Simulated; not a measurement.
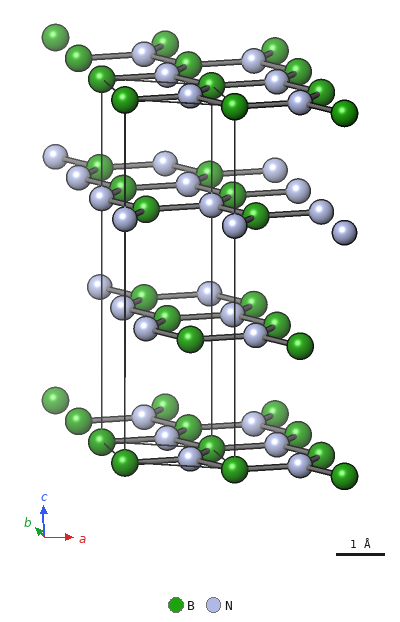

Fig. 1: The structure (ball-and-stick view of the cell 3 times as large as that of the calculation, set on its symmetry axes, repeated 2 × 3 × 1, seen slightly off an axis).

Single-point calculation of BN

The run: single-point calculation of BN (R3m, 2 atoms in the cell). Method and program: DFT, LDA, plane waves, PAW, no spin polarisation.

The structure derives from a Materials Project entry.

## Input
```yaml
crystal:
  lattice:
    - [1.2287009246, 0.7093908095, 2.6134083699]
    - [-1.2287009246, 0.7093908095, 2.6134083699]
    - [0.0, -1.4187816192, 2.6134083698]
  atoms:
    - { symbol: B, position: [1.0018991952, 1.0018991952, 1.0018991952] }
    - { symbol: "N", position: [0.3305338048, 0.3305338048, 0.3305338048] }
basis:
  ecutwfc: "300 eV"
kpoints:
  mp_grid: { grid: [12, 12, 12] }
hamiltonian:
  xc: lda
scf:
  occupations: { method: fermi_dirac, width: 0.025 }
output:
  forces: true
  eigenvalues: true
  stress: true
```

Run on 1 thread of AMD EPYC (Zen 5), 32 GiB of memory available, shared host.

Launch command:
```bash
dft run input.yaml --threads 1 --pin off --max-ram 3072MiB --backend cpu --events-out ev --progress --plain --runs-dir out
```

## Output
```
Warning: basis.ecutwfc = 300 eV is below the records' recommended 420 eV, and the density's cutoff is lower with it unless basis.ecutrho_ratio is high enough to keep the records' density cutoff: compare with a run at a higher cutoff
Engine: dft, x86_64-unknown-linux-gnu
Pseudopotentials: kind: paw
Pseudopotential: B, paw, valence charge 3, recommended cutoff 420 eV (normal), B.paw
Pseudopotential: N, paw, valence charge 5, recommended cutoff 420 eV (normal), N.paw
Functional definition: SPW92
  exchange = slater_x
  correlation = pw_c
Crystal: 2 atoms, lattice volume = 13.668 Å³
Basis set: ecut = 300 eV, 181 PW (Γ)
Bands: 8, of which v1, the nominal top of the filled ones, is band 4 counted from 1 (3 counted from 0)
Symmetry: 6 space group operations
Space group: R3m (ITA 160), of the structure as read, at distance tolerance 2.4e-5 Å
k-points: 189 of 1728 (time reversal used)
Non-local potential: B, projectors of the file, l = 0: 2, l = 1: 2, l = 2: 1
Non-local potential: N, projectors of the file, l = 0: 2, l = 1: 2, l = 2: 1
PAW form: soft (Blöchl's): semilocal exchange-correlation on the pseudo side does not see the compensation charge
PAW frozen core: B, regenerated for the run's functional, and the local potential with it (the file was generated under x = pbe(κ = 0.804, μ = 0.2195149727645171), c = pbe(β = 0.06672455060314922))
PAW frozen core: N, regenerated for the run's functional, and the local potential with it (the file was generated under x = pbe(κ = 0.804, μ = 0.2195149727645171), c = pbe(β = 0.06672455060314922))
PAW one-centre angular grid: B, 110 points (default); XC on 64 Gauss nodes
PAW one-centre angular grid: N, 110 points (default); XC on 64 Gauss nodes
Initial density: superposition of atomic densities (neutral atoms: chi_scale 0, normalization atom), corrected by the library's trained network
Initial wavefunctions: pseudopotential atomic-orbital guess
Functional: x = slater, c = lda
SCF iter   1: F=—  HF=-525.839044 eV  |F-HF|=—  |Δ(HF+E_count)|=         —  Δρ=1.70e-2  dr2=2.19e-2  ethr=1.77e-3  ⟨swp⟩=4.2  Hψ=9742  notcnv=0
preconditioner: auto → none  [insulator: Δε(μ)=3.203 eV  Ē_g=19.919 eV  σ=0.025 eV  W_gap=1.00  n_scr=2 (ndim 8)  ℏωp=28.4 eV  f_vac=0.000  D(μ)=0.00/eV (n_scr^D=0)  ε∞_Penn≈3.0]
SCF iter   2: F=—  HF=-525.833035 eV  |F-HF|=—  |Δ(HF+E_count)|=   6.01e-3  Δρ=5.95e-3  dr2=2.26e-3  ethr=2.73e-4  ⟨swp⟩=2.7  Hψ=4236  notcnv=0
SCF iter   3: F=—  HF=-525.832638 eV  |F-HF|=—  |Δ(HF+E_count)|=   3.97e-4  Δρ=2.86e-3  dr2=1.67e-4  ethr=2.83e-5  ⟨swp⟩=2.7  Hψ=2774  notcnv=0
SCF iter   4: F=—  HF=-525.832740 eV  |F-HF|=—  |Δ(HF+E_count)|=   1.01e-4  Δρ=1.54e-4  dr2=7.42e-7  ethr=2.09e-6  ⟨swp⟩=2.0  Hψ=2199  notcnv=0
SCF iter   5: F=—  HF=-525.832740 eV  |F-HF|=—  |Δ(HF+E_count)|=   1.58e-7  Δρ=1.80e-5  dr2=1.49e-8  ethr=9.27e-9  ⟨swp⟩=2.2  Hψ=2208  notcnv=0
SCF iter   6: F=-525.832740 eV  HF=-525.832740 eV  |F-HF|=1.95e-10  |Δ(HF+E_count)|=  3.75e-10  Δρ=2.02e-6  dr2=2.85e-10  ethr=1.86e-10  ⟨swp⟩=1.9  Hψ=4728  notcnv=0
SCF 1 converged in 6 iterations: F = -525.832740 eV  dr2 = 2.85e-10
  greatest PAW one-centre occupation: 0.798 electrons in one spin orbital (limit 2), on the N atom at site 1 (counted from 0), in its partial waves of l = 0
```

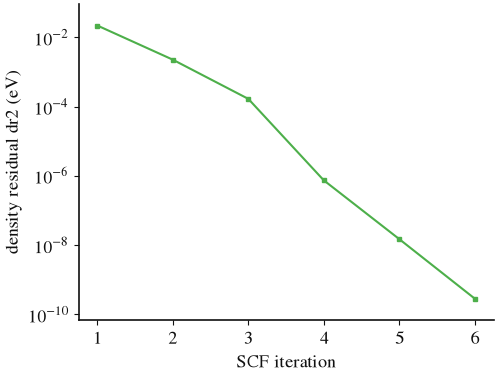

Fig. 2: Convergence of the self-consistent field: density residual dr2 against the SCF iteration. The residual falls at every step.

```
SCF converged after 6 iterations
Free energy (F): -525.832740 eV
Harris-Foulkes:  -525.832740 eV  (|F-HF|=1.95e-10)
Internal energy: -525.832740 eV  (E = F + TS)
E sigma→0 (E₀):  -525.832740 eV
Fermi energy:    9.812403 eV
--- Per-component energies (eV) ---
  E_band       = 4.217344
  E_kinetic    = 188.658706
  E_local      = -246.173349  (includes V_loc(G=0)·N_el)
  E_nonlocal   = 58.865520
  E_hartree    = 71.502123
  E_xc         = -92.901637
  E_vxc        = -115.946446  (∫ρ·V_xc dr)
  E_paw        = -191.567157  (= ΣΔE_a)
  E_vpaw       = -24.192141  (= ΣTr[D̂ρ^β])
  E_aug_tail   = 0.001022  (compensation charges beyond the density's cutoff)
  E_ewald      = -314.343847
  E_core_change = 0.125878  (= ΣΔE_core)
  E_smearing   = -0.000000  (= −TS)
  E_closure    = -0.000000  (closes the sum)
  Σ components = -525.832740   (vs F -525.832740, Δ=0.00e0)
--- Forces (eV/Å), atoms counted from 1 ---
  atom   1  B      0.00000000    -0.00000000     0.01821031
  atom   2  N     -0.00000000     0.00000000    -0.01820063
  max |Σ_I F_I| component: 9.68e-6 eV/Å
--- Stress (GPa, compression-positive) ---
       23.503825       0.000000       0.000000
        0.000000      23.503825       0.000000
       -0.000000       0.000000      21.328391
  P = ⅓ Tr σ = 22.7787 GPa (227.787 kbar)
--- Band table (eV; the first three rows and the last of 189) ---
  k-point 0: bands = ["-10.8143", "5.4723", "6.5716", "6.5716", "15.3382", "19.8867", "19.8867", "21.3591"]
  k-point 1: bands = ["-10.6553", "5.5882", "6.0392", "6.3256", "15.6526", "19.7265", "20.5214", "21.0650"]
  k-point 2: bands = ["-10.1931", "4.5033", "5.6999", "5.9042", "16.3301", "19.1700", "20.4696", "22.1860"]
  k-point 188: bands = ["-9.3504", "-0.2723", "6.4745", "6.4745", "19.5713", "19.5713", "20.6057", "21.8469"]
```

## Key numbers

```json
{"quantity": "outcome", "value": "converged"}
{"quantity": "space group (tolerance 0.01 Å)", "value": "R3m (160)"}
{"quantity": "electrons treated", "value": "8"}
{"quantity": "free energy", "value": "−525.8327 eV"}
{"quantity": "Fermi energy", "value": "9.812 eV"}
{"quantity": "gap on the k-point mesh", "value": "3.34 eV"}
{"quantity": "pressure", "value": "22.78 GPa"}
{"quantity": "largest force (length of the vector)", "value": "0.018 eV/Å"}
{"quantity": "wall time", "value": "0.63 s"}
{"quantity": "peak memory", "value": "0.33 GiB"}
```

## Remarks

Settings chosen away from the usual ones: scf.occupations.method set to fermi_dirac (from fixed); scf.occupations.width set to 0.025; basis.ecutwfc set to 300 eV (from 420). These settings are looser than, or depart from, a standard set-up, so the numbers are not reference values for this system. The program warns: the cutoff is below the recommended one.
